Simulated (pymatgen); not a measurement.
# Li₇Si₂ seen with X-rays and with neutrons

Li₇Si₂ (space group Pbam, No. 55), a = 8.005 Å, b = 14.847 Å and c = 4.461 Å (computed by DFT). Both patterns were computed from this one structure by kinematic theory, for Fe Kα radiation (1.9373 Å) and neutrons of 1.5402 Å (nuclear scattering alone). The axis d doesn’t depend on the wavelength, so lines of the same planes stand at the same place.

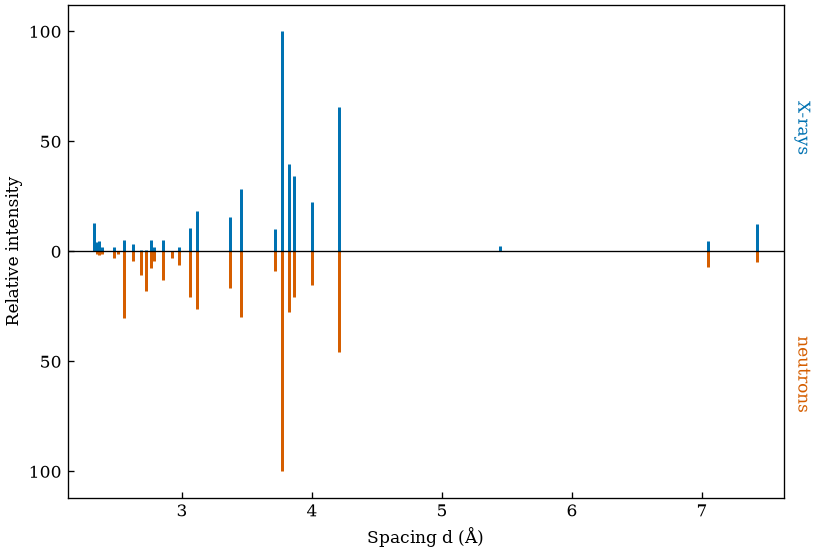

(111), at d = 3.769 Å, is the strongest line with both in the range shown. (231) goes from 5 % with X-rays to 30 % with neutrons. X-rays scatter from electrons, so Si with 14 of them outweighs Li with 3, and the atoms' scattering falls off towards small d. Neutrons scatter from nuclei, without such a fall-off, and with scattering lengths that have nothing to do with the number of electrons: 4.1 fm for Si and −1.9 fm for Li. The negative sign of Li means a phase opposite to that of the other nuclei. Both patterns are scaled to their strongest line in the range shown; lines under about 1 % are missing. The structure is taken as given: this run doesn't tell whether it is the form that the compound takes at room conditions.

What the underlying runs cost (pymatgen, Li7Si2), all on 1 thread of Arm Neoverse V2, shared host:

| run | wall time |
| --- | --- |
| X-ray powder pattern | 1.4 s |
| neutron powder pattern | 1.3 s |
